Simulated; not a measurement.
# Al2O3: a frozen normal mode, part 3 of 3

This session takes Al2O3 and sets out to freeze in mode 13 at growing amplitude.

DFT PBE, scalar-relativistic, plane waves, PAW. The steps go on from the part before.

## Step 15: Changing settings: mp_grid.grid [5, 3, 6]

input.yaml

```yaml
crystal:
  lattice:
    - [4.7121766311, 0.0, 0.0]
    - [0.0, 9.7035371733, 0.0]
    - [0.0, 0.0, 3.0257116887]
  atoms:
    - { symbol: Al, position: [0.4294572726, 0.327501516, 0.5] }
    - { symbol: Al, position: [0.5659725794, 0.6683868028, 0.5] }
    - { symbol: Al, position: [0.9294572726, 0.172498484, 0.0] }
    - { symbol: Al, position: [0.0659725794, 0.8316131972, 0.0] }
    - { symbol: O, position: [0.7557060387, 0.229000679, 0.5] }
    - { symbol: O, position: [0.0053893143, 0.0028435088, 0.0] }
    - { symbol: O, position: [0.7466119801, 0.7249213718, 0.0] }
    - { symbol: O, position: [0.2557060387, 0.270999321, 0.0] }
    - { symbol: O, position: [0.2466119801, 0.7750786282, 0.5] }
    - { symbol: O, position: [0.5053893143, 0.4971564912, 0.5] }
basis:
  ecutwfc: 420
kpoints:
  mp_grid: { grid: [5, 3, 6] }
hamiltonian:
  xc: pbe
scf:
  occupations: { method: gaussian, width: 0.05 }
output:
  forces: true
  eigenvalues: true
  stress: true
```

Command:

```sh
$ dft run input.yaml --threads 2 --pin off --max-ram 5120MiB --backend cpu --events-out ev --progress --plain --runs-dir out
```

Output:

```text
Warning: RAYON_NUM_THREADS=2 ignored (pool sized by the plan → 2); use --threads N
Engine: dft, x86_64-unknown-linux-gnu
Pseudopotentials: kind: paw
Pseudopotential: Al, paw, valence charge 3, recommended cutoff 420 eV (normal), Al.paw
Pseudopotential: O, paw, valence charge 6, recommended cutoff 420 eV (normal), O.paw
Functional definition: PBE
  parameter kappa = 0.804
  parameter beta = 0.06672455060314922
  exchange = pbe_x(kappa = kappa, mu = beta*pi^2/3)
  correlation = pbe_c(beta = beta)
Crystal: 10 atoms, lattice volume = 138.350 Å³
Basis set: ecut = 420 eV, 2685 PW (Γ), exchange–correlation on 64×144×48 points (8 copies of the dense FFT grid, shifted against one another)
Bands: 34, of which v1, the nominal top of the filled ones, is band 24 counted from 1 (23 counted from 0)
Symmetry: 4 space group operations
Space group: Pmn21 (ITA 31), of the structure as read, at distance tolerance 5.2e-5 Å
k-points: 24 of 90 (time reversal used)
Non-local potential: Al, projectors of the file, l = 0: 2, l = 1: 2, l = 2: 1
Non-local potential: O, projectors of the file, l = 0: 2, l = 1: 2, l = 2: 1
PAW form: soft (Blöchl's): semilocal exchange-correlation on the pseudo side does not see the compensation charge
PAW one-centre angular grid: Al, 110 points (default); XC on 64 Gauss nodes
PAW one-centre angular grid: O, 110 points (default); XC on 64 Gauss nodes
Initial density: superposition of atomic densities (neutral atoms: chi_scale 0, normalization atom), corrected by the library's trained network
Initial wavefunctions: pseudopotential atomic-orbital guess
Functional: x = pbe(κ = 0.804, μ = 0.2195149727645171), c = pbe(β = 0.06672455060314922)
SCF iter   1: F=—  HF=-5568.810713 eV  |F-HF|=—  |Δ(HF+E_count)|=         —  Δρ=1.34e-3  dr2=1.66e-3  ethr=1.77e-3  ⟨swp⟩=6.8  Hψ=4186  notcnv=0  defer=13
preconditioner: auto → Resta (q_TF=auto, 2.287 Å⁻¹)  ε∞=3.1  [insulator: Δε(μ)=3.406 eV  Ē_g=15.155 eV  σ=0.050 eV  W_gap=1.00  n_scr=22 (ndim 8)  ℏωp=21.9 eV  f_vac=0.153  D(μ)=0.00/eV (n_scr^D=0)  ε∞_Penn≈3.1]
SCF iter   2: F=—  HF=-5568.811381 eV  |F-HF|=—  |Δ(HF+E_count)|=   6.68e-4  Δρ=7.25e-4  dr2=7.13e-4  ethr=3.46e-6  ⟨swp⟩=2.0  Hψ=1537  notcnv=0  defer=46
SCF iter   3: F=—  HF=-5568.812080 eV  |F-HF|=—  |Δ(HF+E_count)|=   7.00e-4  Δρ=6.02e-4  dr2=3.73e-4  ethr=1.49e-6  ⟨swp⟩=2.0  Hψ=1235  notcnv=0  defer=26
automatic band count: iteration 3 solves 33 bands in place of 34: the levels show a gap, and the empty bands left out lie too high to hold charge; the band table lists the bands solved (type scf.n_extra_bands for more)
SCF iter   4: F=—  HF=-5568.812008 eV  |F-HF|=—  |Δ(HF+E_count)|=   7.19e-5  Δρ=1.53e-4  dr2=2.92e-5  ethr=7.77e-7  ⟨swp⟩=2.4  Hψ=1221  notcnv=0  defer=26
SCF iter   5: F=—  HF=-5568.812049 eV  |F-HF|=—  |Δ(HF+E_count)|=   4.03e-5  Δρ=9.32e-5  dr2=8.55e-6  ethr=6.07e-8  ⟨swp⟩=2.0  Hψ=1291  notcnv=0  defer=26
SCF iter   6: F=—  HF=-5568.812048 eV  |F-HF|=—  |Δ(HF+E_count)|=   8.54e-7  Δρ=3.11e-5  dr2=1.10e-6  ethr=1.78e-8  ⟨swp⟩=2.0  Hψ=1219  notcnv=0  defer=26
SCF iter   7: F=-5568.812049 eV  HF=-5568.812049 eV  |F-HF|=4.59e-8  |Δ(HF+E_count)|=   6.95e-7  Δρ=7.84e-6  dr2=6.70e-8  ethr=2.08e-10  ⟨swp⟩=9.2  Hψ=3908  notcnv=0
SCF 1 converged in 7 iterations: F = -5568.812049 eV  dr2 = 6.70e-8
SCF converged after 7 iterations
Free energy (F): -5568.812049 eV
Harris-Foulkes:  -5568.812049 eV  (|F-HF|=4.59e-8)
Internal energy: -5568.812049 eV  (E = F + TS)
E sigma→0 (E₀):  -5568.812049 eV
Fermi energy:    4.651423 eV
--- Per-component energies (eV) ---
  E_band       = -190.208947
  E_kinetic    = 1166.377435
  E_local      = -3062.240334  (includes V_loc(G=0)·N_el)
  E_nonlocal   = 327.365395
  E_hartree    = 1149.628634
  E_xc         = -606.523560
  E_vxc        = -686.763657  (∫ρ·V_xc dr)
  E_paw        = -2822.791628  (= ΣΔE_a)
  E_vpaw       = -234.227453  (= ΣTr[D̂ρ^β])
  E_aug_tail   = 0.015180  (compensation charges beyond the density's cutoff)
  E_ewald      = -1720.643171
  E_smearing   = -0.000000  (= −TS)
  E_closure    = 0.000000  (closes the sum)
  Σ components = -5568.812049   (vs F -5568.812049, Δ=0.00e0)
--- Forces (eV/Å), atoms counted from 1 ---
  atom   1  Al     0.10021518     0.19162543     0.00000000
  atom   2  Al     0.09951148     0.17674963     0.00000000
  atom   3  Al     0.10021518    -0.19162543     0.00000000
  atom   4  Al     0.09951148    -0.17674963     0.00000000
  atom   5  O     -0.02755750    -0.10812310     0.00000000
  atom   6  O     -0.13949790    -0.15109684     0.00000000
  atom   7  O     -0.03266875     0.10904793     0.00000000
  atom   8  O     -0.02755750     0.10812310     0.00000000
  atom   9  O     -0.03266875    -0.10904793     0.00000000
  atom  10  O     -0.13949790     0.15109684     0.00000000
  max |Σ_I F_I| component: 5.01e-6 eV/Å
--- Stress (GPa, compression-positive) ---
        0.022800       0.000000       0.000000
        0.000000      -0.046190       0.000000
        0.000000       0.000000       0.029452
  P = ⅓ Tr σ = 0.0020 GPa (0.020 kbar)
--- Band table (eV; the first three rows and the last of 24) ---
  k-point 0: bands = ["-16.1560", "-15.9299", "-14.9963", "-14.8122", "-13.5338", "-13.4068", "-4.0461", "-3.3974", "-1.5336", "-1.5100", "-1.1691", "-0.9108", "-0.8733", "-0.7323", "-0.6983", "-0.2066", "0.0314", "0.6128", "0.9518", "1.2931", "1.6803", "2.4303", "2.8914", "2.9500", "6.3529", "7.9718", "9.3439", "9.3738", "9.8868", "10.7652", "11.8997", "13.0026", "13.0759"]
  k-point 1: bands = ["-15.9980", "-15.7752", "-14.9693", "-14.7823", "-13.4737", "-13.3554", "-3.8015", "-3.1859", "-1.8445", "-1.5937", "-1.5869", "-1.1649", "-1.0869", "-0.9617", "-0.7643", "-0.5527", "-0.3456", "0.6133", "0.8786", "1.2083", "1.8056", "2.3381", "2.4161", "2.5042", "7.3051", "8.6440", "9.6096", "10.2505", "10.5747", "11.0582", "12.6928", "12.8626", "12.8687"]
  k-point 2: bands = ["-15.6035", "-15.3895", "-14.9783", "-14.7831", "-13.3399", "-13.2599", "-3.2780", "-2.6581", "-2.6426", "-2.5235", "-2.4021", "-2.1086", "-1.3108", "-1.1458", "-0.7436", "-0.5835", "-0.2158", "0.5419", "0.6931", "0.8885", "1.6537", "1.7965", "2.0470", "2.3417", "9.1337", "9.5506", "10.0630", "10.6925", "11.2490", "11.6758", "12.8438", "13.2673", "13.6151"]
  k-point 23: bands = ["-15.1761", "-15.1761", "-14.9728", "-14.9727", "-13.2405", "-13.2404", "-3.8392", "-3.8382", "-3.5154", "-3.5147", "-1.3096", "-1.2765", "-1.1142", "-1.0335", "-0.6808", "-0.6373", "0.5762", "0.5769", "0.8502", "0.8543", "1.4181", "1.4648", "2.1656", "2.2107", "9.9166", "9.9261", "10.9271", "10.9527", "11.2722", "11.2870", "11.7102", "11.9443", "12.7457"]
```

Wall time 13 s (2 threads of Intel Xeon at 2.50GHz (Skylake/Cascade Lake), shared host); peak memory 0.4 GiB.

```
    run     ending  energy change  pressure (GPa)  gap (eV)  force (eV/Å)  cycles  time
step 14  converged              0             0.0      3.40          0.22       7  35 s
variant  converged   0.0 meV/atom             0.0      3.40          0.22       7  13 s
```

Changing the k-point mesh hardly moves the energy: 0.0 meV/atom.

## Step 16: Results of the scan

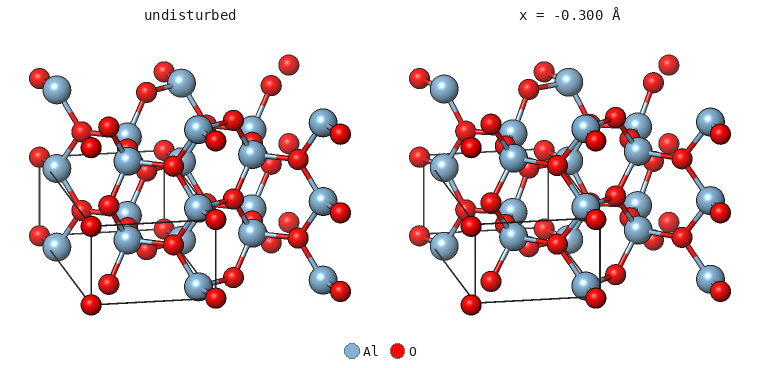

The undisturbed cell and the costliest point of the scan, at one scale, with neighbouring cells.

Collected from the runs (energy zero: the undisturbed cell):

```
 x (Å)  ΔE (meV/cell)  force along the mode (eV/Å)  pressure (GPa)  gap on the mesh (eV)
-0.300         1430.7                        9.775            -0.8                  2.90
-0.150          351.2                        4.711            -0.2                  3.27
 0.000            0.0                        0.000             0.0                  3.41
 0.037           21.8                       -1.165             0.0                  3.40
 0.075           87.4                       -2.334             0.0                  3.38
 0.113          197.0                       -3.515            -0.1                  3.33
 0.188          550.6                       -5.928            -0.4                  3.20
 0.225          796.2                       -7.173            -0.5                  3.11
 0.263         1089.0                       -8.453            -0.6                  3.01
```

Not run, since symmetry makes them alike: 0.300 repeats -0.300, -0.225 repeats 0.225, 0.150 repeats -0.150, -0.075 repeats 0.075. Energy, pressure and gap are the same there.

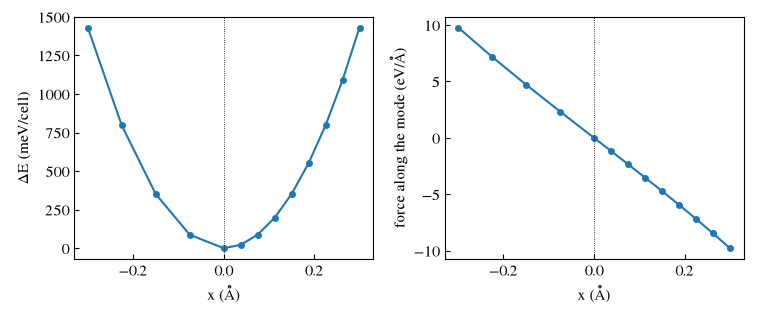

ΔE and force along the mode along the scan; points alike by symmetry are filled in.

## Step 17: Results

The summary covers parts 1 to 3.

| quantity | value |
| --- | --- |
| harmonic wavenumber of the mode | 305 cm⁻¹ |
| the same from the force at an amplitude of 0.037 Å | 305 cm⁻¹ |
| step 6, run with mp_grid.grid [9, 6, 12], lower_state_search light (against step 5) | 0.0 meV/atom |
| step 10, run with occupations.method fixed, width left out (against step 9) | converged, 7 SCF cycles |
| step 15, run with mp_grid.grid [5, 3, 6] (against step 14) | 0.0 meV/atom |

The force at the smallest amplitude gives 305 cm⁻¹ against 305 cm⁻¹ from the phonon run, so the curve is close to a parabola there. The undisturbed cell stays the lowest of the sampled points. The gap on the mesh stays between 2.90 and 3.41 eV.
